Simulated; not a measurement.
# Reflectivity of ZrB₂

ZrB₂ (space group P6/mmm, No. 191); a = 3.170 Å and c = 3.533 Å. The program computed the response with PBE and spin–orbit coupling, from independent transitions between the bands, on a mesh of 12 × 12 × 10 k-points. The carriers enter as a Drude term with a damping of 0.05 eV, which is set by hand. The field points along the optic axis.

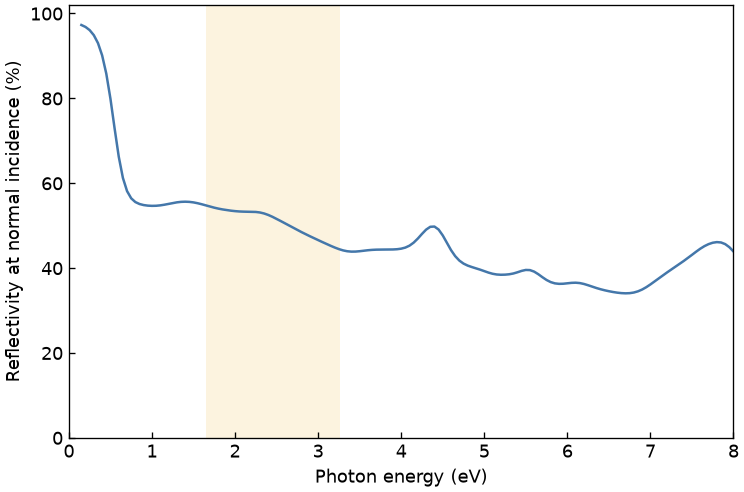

At 0.5 eV the metal reflects 80 % of the light. Within the visible range (shaded) the value runs between 44 and 55 %. Reflectivity falls under one half at 2.7 eV. The carriers alone would have a plasma energy of 4.2 eV; transitions between bands shape the curve as well.

Local fields are left out.

Measured cost: 8.5 min on 4 threads of Intel Xeon Platinum 8488C (Sapphire Rapids), shared host (SCF and optical response, PBE, spin-orbit, ZrB2, 3 atoms, k-mesh 11×11×8, cutoff 420 eV, dense mesh 12×12×10).
